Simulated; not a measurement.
# Si: vibrational heat capacity

Si, tetragonal, space group I4₁/amd (No. 141), a = 4.759 Å and c = 2.618 Å. The phonons behind the curve were computed with LDA by density-functional perturbation theory on 4 × 4 × 4 wavevectors (a plane-wave cutoff of 420 eV and 16 × 16 × 16 k-points), at the computed lattice constants.

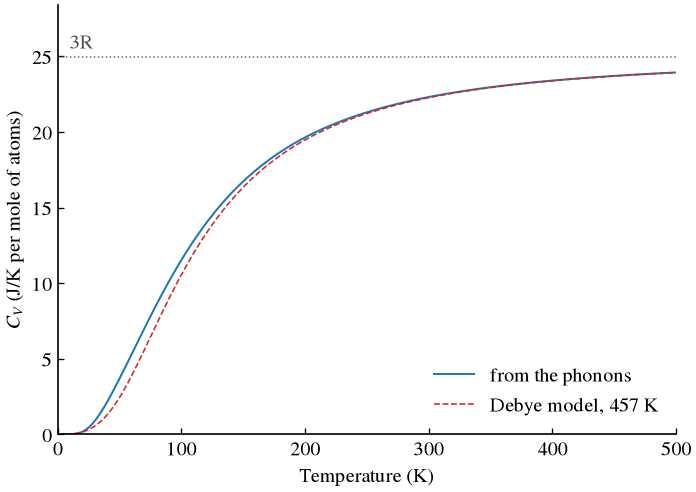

At 300 K the heat capacity is 22.3 J/K per mole of atoms, 89 % of the classical 3R = 24.9. Half of 3R is reached at 107 K and 90 % at 309 K. The highest phonon frequency is 369 cm⁻¹, which corresponds to 531 K: far below that temperature the stiffest modes are hardly excited. The dashed line is a Debye model with 457 K, taken from the second moment of the spectrum. It departs most near 66 K, where it is 1.4 J/K lower than the sum over the computed modes. The calculation is harmonic and at constant volume, so a measured heat capacity at constant pressure lies somewhat higher at high temperature.

This is not the usual form of Si, which has the space group Fd3̄m.

The run (DFPT phonons, LDA, Si, 2 atoms, k-mesh 16×16×16, cutoff 420 eV, q-mesh 4×4×4) took 4.6 min on 4 threads of Arm Neoverse V1, shared host.
